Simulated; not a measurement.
# 7Li NMR of paramagnetic Rb2LiFeF6

Aim: the shifts that the unpaired electrons of Fe give to the NMR lines of 7Li, 19F and 87Rb in Rb2LiFeF6 at 330 K.

Program: an electronic-structure code. Level of theory: DFT, PBEsol+U, plane-wave PAW, default files (PAW set soft_2), collinear spin, scalar-relativistic. Results are calculated unless marked as measured.

**1. The starting structure**

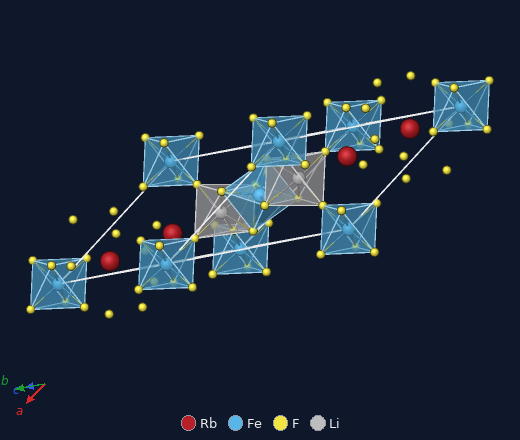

The cell as given, from a free direction (rubidium red, iron blue, fluorine yellow, lithium light grey). Some periodic images of atoms are drawn too.

The cell is an entry of the Crystallography Open Database; it need not be the form that is stable at ambient conditions. The atoms were relaxed beforehand at this level of theory at fixed cell, with all moments parallel.

**2. The ferromagnetic state**

The hyperfine field is read from the state with all Fe moments parallel, which stands for the saturated paramagnet. A Hubbard U holds the open shell closer to the ion than the plain functional does, which changes how much spin reaches the ligands.

input.yaml reads:

```yaml
crystal:
  lattice:
    - [2.94, 1.6974097914, 9.5966666667]
    - [-2.94, 1.6974097914, 9.5966666667]
    - [0.0, -3.3948195828, 9.5966666667]
  atoms:
    - { symbol: Rb, position: [0.8724900945, 0.8724900945, 0.8724900945] }
    - { symbol: Rb, position: [0.1275099055, 0.1275099055, 0.1275099055] }
    - { symbol: Rb, position: [0.7169570352, 0.7169570352, 0.7169570352] }
    - { symbol: Rb, position: [0.2830429648, 0.2830429648, 0.2830429648] }
    - { symbol: Fe, position: [0.5, 0.5, 0.5], spin: 5.0 }
    - { symbol: Fe, position: [0.0, 0.0, 0.0], spin: 5.0 }
    - { symbol: F, position: [0.8029105407, 0.8029105407, 0.2784413015] }
    - { symbol: F, position: [0.2784413015, 0.8029105407, 0.8029105407] }
    - { symbol: F, position: [0.8029105407, 0.2784413015, 0.8029105407] }
    - { symbol: F, position: [0.7215586985, 0.1970894593, 0.1970894593] }
    - { symbol: F, position: [0.1970894593, 0.1970894593, 0.7215586985] }
    - { symbol: F, position: [0.1970894593, 0.7215586985, 0.1970894593] }
    - { symbol: F, position: [0.3908198827, 0.3908198827, 0.8423531207] }
    - { symbol: F, position: [0.8423531207, 0.3908198827, 0.3908198827] }
    - { symbol: F, position: [0.3908198827, 0.8423531207, 0.3908198827] }
    - { symbol: F, position: [0.1576468793, 0.6091801173, 0.6091801173] }
    - { symbol: F, position: [0.6091801173, 0.6091801173, 0.1576468793] }
    - { symbol: F, position: [0.6091801173, 0.1576468793, 0.6091801173] }
    - { symbol: Li, position: [0.5964251304, 0.5964251304, 0.5964251304] }
    - { symbol: Li, position: [0.4035748696, 0.4035748696, 0.4035748696] }
magnetization:
  spin_polarized: true
kpoints:
  mp_grid: { grid: [5, 5, 5] }
scf:
  lower_state_search: "off"
  occupations: { method: fermi_dirac, width: 0.02 }
hamiltonian:
  xc: pbesol
  hubbard: [{ species: Fe, l: d, u_eff: 4 }]
output:
  efg:
    contact_densities: true
    quadrupole_moments_barn: { Rb: 0.1335, Li: -0.0401 }
  forces: false
  write_density: true
  write_potential: true
  elf: true
  volumetric_format: npy
```

The run is started by

```bash
$ dft run input.yaml --threads 4 --pin off --max-ram 16384MiB --backend cpu --events-out ev --progress --plain --runs-dir out
```

Numbers of over 12 decimals in the logs are rounded to 6 here.

Log:

```text
[a pick of lines, long numbers rounded; other set-up, energy and force rows are left out]
Functional definition: PBEsol
Crystal: 20 atoms, lattice volume = 287.346 Å³
Basis set: ecut = 420 eV, 5565 PW (Γ), FFT grids on a1−a2, a2, −a2+a3
Symmetry: 12 space group operations
Magnetic group: BNS 166.97 (UNI 1327), of the structure as read, at distance tolerance 6.6e-5 Å
k-points: 19 of 125
Functional: x = pbesol(κ = 0.804, μ = 0.123457), c = pbesol(β = 0.046)
SCF iter   1: F=—  HF=-31824.231104 eV  |F-HF|=—  |Δ(HF+E_count)|=         —  Δρ=3.08e-1 (↑1.09e-1 ↓3.08e-1)  dr2=4.29e2  dr2_m=4.45e1  M=2.856 μB ∫|m|=3.190 μB  β_m=0.30  ethr=3.10e-3  ⟨swp⟩=6.6  Hψ=15856  notcnv=0  defer=185
preconditioner: auto → Kerker (q_TF=auto, 2.469 Å⁻¹)  [metal: Δε(μ)=0.021 eV  Ē_g=14.157 eV  σ=0.020 eV  W_gap=0.24  n_scr=60 (ndim 8)  ℏωp=25.0 eV  f_vac=0.000  D(μ)=14.11/eV (n_scr^D=128)]
SCF iter   2: F=—  HF=-31800.473118 eV  |F-HF|=—  |Δ(HF+E_count)|=    2.38e1  Δρ=8.52e-2 (↑4.32e-2 ↓8.52e-2)  dr2=2.95e1  dr2_m=2.93e0  M=10.000 μB ∫|m|=10.002 μB  β_m=1.00  ethr=3.10e-3  ⟨swp⟩=5.2  Hψ=12916  notcnv=0  defer=583
preconditioner: auto → Resta (q_TF=auto, 2.469 Å⁻¹)  ε∞=3.6  [insulator: Δε(μ)=2.673 eV  Ē_g=15.464 eV  σ=0.020 eV  W_gap=1.00  n_scr=60 (ndim 8)  ℏωp=25.0 eV  f_vac=0.000  D(μ)=0.00/eV (n_scr^D=0)  ε∞_Penn≈3.6]
SCF iter   3: F=—  HF=-31794.298205 eV  |F-HF|=—  |Δ(HF+E_count)|=    6.17e0  Δρ=3.70e-2 (↑2.92e-2 ↓3.70e-2)  dr2=1.18e1  dr2_m=7.21e-2  M=10.000 μB ∫|m|=10.019 μB  β_m=1.00  ethr=3.10e-3  ⟨swp⟩=3.5  Hψ=8302  notcnv=0  defer=602
SCF iter   4: F=—  HF=-31793.092881 eV  |F-HF|=—  |Δ(HF+E_count)|=    1.21e0  Δρ=1.89e-2 (↑1.35e-2 ↓1.89e-2)  dr2=1.82e0  dr2_m=1.45e-1  M=10.000 μB ∫|m|=10.015 μB  β_m=0.30  ethr=3.10e-3  ⟨swp⟩=3.6  Hψ=9243  notcnv=0  defer=628
SCF iter   5: F=—  HF=-31793.043879 eV  |F-HF|=—  |Δ(HF+E_count)|=   4.90e-2  Δρ=6.76e-3 (↑6.76e-3 ↓5.63e-3)  dr2=5.59e-1  dr2_m=2.56e-2  M=10.000 μB ∫|m|=10.029 μB  β_m=0.40  ethr=1.15e-3  ⟨swp⟩=2.5  Hψ=8036  notcnv=0  defer=628
SCF iter   6: F=—  HF=-31793.298887 eV  |F-HF|=—  |Δ(HF+E_count)|=   2.55e-1  Δρ=4.32e-3 (↑4.32e-3 ↓4.17e-3)  dr2=2.79e-1  dr2_m=1.10e-2  M=10.000 μB ∫|m|=10.035 μB  β_m=0.70  ethr=3.54e-4  ⟨swp⟩=2.3  Hψ=4227  notcnv=0  defer=628
SCF iter   7: F=—  HF=-31793.412735 eV  |F-HF|=—  |Δ(HF+E_count)|=   1.14e-1  Δρ=1.70e-3 (↑1.48e-3 ↓1.70e-3)  dr2=1.87e-2  dr2_m=1.18e-3  M=10.000 μB ∫|m|=10.050 μB  β_m=0.74  ethr=1.77e-4  ⟨swp⟩=3.6  Hψ=7534  notcnv=0  defer=628
SCF iter   8: F=—  HF=-31793.413450 eV  |F-HF|=—  |Δ(HF+E_count)|=   7.15e-4  Δρ=1.23e-3 (↑7.27e-4 ↓1.23e-3)  dr2=8.30e-3  dr2_m=4.64e-4  M=10.000 μB ∫|m|=10.053 μB  β_m=0.75  ethr=1.18e-5  ⟨swp⟩=2.5  Hψ=7294  notcnv=0  defer=632
SCF iter   9: F=—  HF=-31793.413245 eV  |F-HF|=—  |Δ(HF+E_count)|=   2.05e-4  Δρ=7.07e-4 (↑3.77e-4 ↓7.07e-4)  dr2=2.51e-3  dr2_m=1.22e-4  M=10.000 μB ∫|m|=10.054 μB  β_m=0.66  ethr=5.25e-6  ⟨swp⟩=2.1  Hψ=6606  notcnv=0  defer=632
SCF iter  10: F=—  HF=-31793.412782 eV  |F-HF|=—  |Δ(HF+E_count)|=   4.64e-4  Δρ=1.25e-4 (↑9.82e-5 ↓1.25e-4)  dr2=9.42e-5  dr2_m=5.34e-6  M=10.000 μB ∫|m|=10.055 μB  β_m=0.73  ethr=1.59e-6  ⟨swp⟩=2.0  Hψ=6322  notcnv=0  defer=632
SCF iter  11: F=—  HF=-31793.412734 eV  |F-HF|=—  |Δ(HF+E_count)|=   4.74e-5  Δρ=5.25e-5 (↑3.25e-5 ↓5.25e-5)  dr2=1.33e-5  dr2_m=9.56e-7  M=10.000 μB ∫|m|=10.055 μB  β_m=0.87  ethr=5.96e-8  ⟨swp⟩=2.0  Hψ=6037  notcnv=0  defer=632
SCF iter  12: F=—  HF=-31793.412739 eV  |F-HF|=—  |Δ(HF+E_count)|=   5.05e-6  Δρ=1.77e-5 (↑6.98e-6 ↓1.77e-5)  dr2=1.53e-6  dr2_m=1.16e-7  M=10.000 μB ∫|m|=10.055 μB  β_m=0.93  ethr=8.40e-9  ⟨swp⟩=2.3  Hψ=5998  notcnv=0  defer=632
SCF iter  13: F=—  HF=-31793.412740 eV  |F-HF|=—  |Δ(HF+E_count)|=   2.19e-7  Δρ=5.89e-6 (↑4.45e-6 ↓5.89e-6)  dr2=2.22e-7  dr2_m=4.69e-9  M=10.000 μB ∫|m|=10.055 μB  β_m=0.92  ethr=9.69e-10  ⟨swp⟩=2.0  Hψ=6195  notcnv=0  defer=632
iter 14 met the thresholds in force, and the SCF goes on: an eigenvalue changes by 0.15 meV, over its tolerance of 0.06 meV (output.eigenvalues, Limitations)
SCF iter  14: F=-31793.412740 eV  HF=-31793.412740 eV  |F-HF|=1.45e-8  |Δ(HF+E_count)|=   1.90e-8  Δρ=1.95e-6 (↑1.89e-6 ↓1.95e-6)  dr2=2.60e-8  dr2_m=1.46e-10  M=10.000 μB ∫|m|=10.055 μB  β_m=0.85  ethr=6.33e-11  ⟨swp⟩=13.2  Hψ=20069  notcnv=0
iter 15 met the thresholds in force, and the SCF goes on: an eigenvalue changes by 0.15 meV, over its tolerance of 0.06 meV (output.eigenvalues, Limitations)
SCF iter  15: F=-31793.412740 eV  HF=-31793.412740 eV  |F-HF|=1.64e-9  |Δ(HF+E_count)|=  3.64e-10  Δρ=6.26e-7 (↑4.45e-7 ↓6.26e-7)  dr2=2.97e-9  dr2_m=6.31e-11  M=10.000 μB ∫|m|=10.055 μB  β_m=1.00  ethr=1.64e-11  ⟨swp⟩=1.0  Hψ=9861  notcnv=0
SCF iter  16: F=-31793.412739 eV  HF=-31793.412740 eV  |F-HF|=2.43e-8  |Δ(HF+E_count)|=   6.08e-9  Δρ=1.98e-6 (↑1.11e-6 ↓1.98e-6)  dr2=2.41e-8  dr2_m=6.89e-10  M=10.000 μB ∫|m|=10.055 μB  ethr=1.88e-12  ⟨swp⟩=1.0  Hψ=10431  notcnv=0
SCF 1 converged in 16 iterations: F = -31793.412739 eV  dr2 = 2.41e-8
SCF converged after 16 iterations
an eigenvalue changed by more than its tolerance at an iteration that met the thresholds in force, so the SCF went on 2 times, its first undamped step at iteration 15: the last check found none over its tolerance
[...]
electrostatic potential = -5306.088300 V   contact ρ = 361341.039623 e/Å³   contact ρ_s (e/Å³): all electrons -0.012419, valence -0.012293
  atom   2  Rb V_zz =    +0.794922   η = 0.0000   by run symmetry: allowed   C_q = +2.5660 MHz
            electrostatic potential = -5306.088300 V   contact ρ = 361341.039623 e/Å³   contact ρ_s (e/Å³): all electrons -0.012419, valence -0.012293
  atom   3  Rb V_zz =    +0.382824   η = 0.0000   by run symmetry: allowed   C_q = +1.2358 MHz
            electrostatic potential = -5306.095567 V   contact ρ = 361340.998736 e/Å³   contact ρ_s (e/Å³): all electrons +0.113204, valence +0.113015
  atom   4  Rb V_zz =    +0.382824   η = 0.0000   by run symmetry: allowed   C_q = +1.2358 MHz
            electrostatic potential = -5306.095567 V   contact ρ = 361340.998736 e/Å³   contact ρ_s (e/Å³): all electrons +0.113204, valence +0.113015
  atom   5  Fe V_zz =    -2.133910   η = 0.0000   by run symmetry: allowed
            electrostatic potential = -3197.380867 V   contact ρ = 100343.356437 e/Å³   contact ρ_s (e/Å³): all electrons -4.702142, valence +6.251013
  atom   6  Fe V_zz =    +0.816936   η = 0.0000   by run symmetry: allowed
            electrostatic potential = -3196.884830 V   contact ρ = 100342.321255 e/Å³   contact ρ_s (e/Å³): all electrons -4.808620, valence +6.219012
  atom   7  F  V_zz =    +7.357717   η = 0.0143   by run symmetry: allowed
            electrostatic potential = -736.643692 V   contact ρ = 3109.253622 e/Å³   contact ρ_s (e/Å³): all electrons +0.452503, valence +0.658814
  atom   8  F  V_zz =    +7.357717   η = 0.0143   by run symmetry: allowed
            electrostatic potential = -736.643692 V   contact ρ = 3109.253622 e/Å³   contact ρ_s (e/Å³): all electrons +0.452503, valence +0.658814
  atom   9  F  V_zz =    +7.357717   η = 0.0143   by run symmetry: allowed
            electrostatic potential = -736.643692 V   contact ρ = 3109.253622 e/Å³   contact ρ_s (e/Å³): all electrons +0.452503, valence +0.658814
  atom  10  F  V_zz =    +7.357717   η = 0.0143   by run symmetry: allowed
            electrostatic potential = -736.643692 V   contact ρ = 3109.253622 e/Å³   contact ρ_s (e/Å³): all electrons +0.452503, valence +0.658814
  atom  11  F  V_zz =    +7.357717   η = 0.0143   by run symmetry: allowed
            electrostatic potential = -736.643692 V   contact ρ = 3109.253622 e/Å³   contact ρ_s (e/Å³): all electrons +0.452503, valence +0.658814
  atom  12  F  V_zz =    +7.357717   η = 0.0143   by run symmetry: allowed
            electrostatic potential = -736.643692 V   contact ρ = 3109.253622 e/Å³   contact ρ_s (e/Å³): all electrons +0.452503, valence +0.658814
  atom  13  F  V_zz =    +5.729360   η = 0.2461   by run symmetry: allowed
            electrostatic potential = -736.821789 V   contact ρ = 3109.605311 e/Å³   contact ρ_s (e/Å³): all electrons +0.432514, valence +0.651054
  atom  14  F  V_zz =    +5.729360   η = 0.2461   by run symmetry: allowed
            electrostatic potential = -736.821789 V   contact ρ = 3109.605311 e/Å³   contact ρ_s (e/Å³): all electrons +0.432514, valence +0.651054
  atom  15  F  V_zz =    +5.729360   η = 0.2461   by run symmetry: allowed
            electrostatic potential = -736.821789 V   contact ρ = 3109.605311 e/Å³   contact ρ_s (e/Å³): all electrons +0.432514, valence +0.651054
  atom  16  F  V_zz =    +5.729360   η = 0.2461   by run symmetry: allowed
            electrostatic potential = -736.821789 V   contact ρ = 3109.605311 e/Å³   contact ρ_s (e/Å³): all electrons +0.432514, valence +0.651054
  atom  17  F  V_zz =    +5.729360   η = 0.2461   by run symmetry: allowed
            electrostatic potential = -736.821789 V   contact ρ = 3109.605311 e/Å³   contact ρ_s (e/Å³): all electrons +0.432514, valence +0.651054
  atom  18  F  V_zz =    +5.729360   η = 0.2461   by run symmetry: allowed
            electrostatic potential = -736.821789 V   contact ρ = 3109.605311 e/Å³   contact ρ_s (e/Å³): all electrons +0.432514, valence +0.651054
  atom  19  Li V_zz =    +0.056506   η = 0.0000   by run symmetry: allowed   C_q = -0.0548 MHz
            electrostatic potential = -168.053489 V   contact ρ = 92.854444 e/Å³   contact ρ_s (e/Å³): all electrons +0.023791, valence +0.023732
  atom  20  Li V_zz =    +0.056506   η = 0.0000   by run symmetry: allowed   C_q = -0.0548 MHz
            electrostatic potential = -168.053489 V   contact ρ = 92.854444 e/Å³   contact ρ_s (e/Å³): all electrons +0.023791, valence +0.023732
--- Band table (eV; the first three rows and the last of 38) ---
  k-point 0 ↑: bands = ["-87.1532", "-86.7325", "-53.2461", "-53.2186", "-53.2186", "-52.8318", "-52.8318", "-52.7948", "-38.3836", "-38.3832", "-19.8507", "-19.7724", "-19.7514", "-19.7143", "-17.6693", "-17.5637", "-17.3267", "-17.3107", "-17.3107", "-17.2910", "-17.2910", "-17.2347", "-17.1611", "-17.1611", "-17.1004", "-17.1004", "-4.3841", "-4.3841", "-4.2641", "-4.1763", "-4.1763", "-4.1281", "-4.1281", "-3.985 [...]
  k-point 1 ↑: bands = ["-87.1533", "-86.7325", "-53.2461", "-53.2186", "-53.2186", "-52.8318", "-52.8318", "-52.7948", "-38.3836", "-38.3833", "-19.8331", "-19.7690", "-19.7472", "-19.7213", "-17.6695", "-17.5756", "-17.3520", "-17.3100", "-17.3040", "-17.2939", "-17.2890", "-17.2310", "-17.1678", "-17.1597", "-17.1069", "-17.1018", "-4.3223", "-4.2562", "-4.2138", "-4.1685", "-4.1399", "-4.1090", "-4.0742", "-3.968 [...]
  k-point 2 ↑: bands = ["-87.1532", "-86.7325", "-53.2461", "-53.2186", "-53.2186", "-52.8318", "-52.8318", "-52.7948", "-38.3836", "-38.3833", "-19.7949", "-19.7637", "-19.7432", "-19.7388", "-17.6692", "-17.5992", "-17.3678", "-17.3262", "-17.3078", "-17.2994", "-17.2716", "-17.2215", "-17.1844", "-17.1574", "-17.1182", "-17.1041", "-4.1996", "-4.1591", "-4.1408", "-4.1188", "-4.0442", "-3.9986", "-3.9835", "-3.935 [...]
  k-point 18 ↓: bands = ["-82.0106", "-81.6279", "-48.2187", "-48.1935", "-48.1935", "-47.8437", "-47.8437", "-47.8136", "-38.3776", "-38.3774", "-19.8143", "-19.7897", "-19.7281", "-19.7244", "-17.4833", "-17.3808", "-17.1284", "-17.1098", "-17.1084", "-17.0523", "-17.0353", "-17.0300", "-16.9104", "-16.9023", "-16.8725", "-16.8618", "-4.1871", "-4.1740", "-4.1730", "-4.1661", "-4.0766", "-4.0025", "-3.9884", "-3.97 [...]
Occupation matrices written to <dir>
[key lines of the parts left out:]
Magnetization: 10.0000 μB (84.0000 up, 74.0000 down)
Free energy (F): -31793.412739 eV
Fermi energy:    4.755949 eV
```

Wall time 55 s (4 threads of Arm Neoverse V1, shared host); peak memory 1.7 GiB.

The cell holds 10.00 μB on 2 Fe, so S = 2.50. The contact field is B = (2μ₀/3) μB ρ_s, 7.769 T for 1 e/Å³, and A_iso = γB/(2πS) sums over all ions. The valence part leaves out the polarisation of the shells that the files keep in the core (H has none; for Li and Na most or all inner electrons count as valence):

```csv
site,atom,atoms in cell,links to Fe,field (T),valence part (T),A_iso (MHz)
Li,19,2,4 Fe through links of 84° (3) and 173° (3),0.185,0.184,1.22
F(1),7,6,bonded to 1 Fe at 1.96 Å,3.52,5.12,56.4
F(2),13,6,bonded to 1 Fe at 1.94 Å,3.36,5.06,53.9
Rb(1),1,2,4 Fe through links of 91° (12),-0.0965,-0.0955,-0.540
Rb(2),3,2,6 Fe through links of 90 to 95° (9) and 169° (3),0.880,0.878,4.92
```

(Continued in part 2 of 2.)

[Logs are printed without paths, hosts, clocks, repeated set-up lines and the standing remarks that a program may print on its own settings, such as how far it seeks lower states.]

[Hosts, paths, dates, database ids (printed as entryN), source tags and the programs' standing remarks are cut or masked in the printed files.]
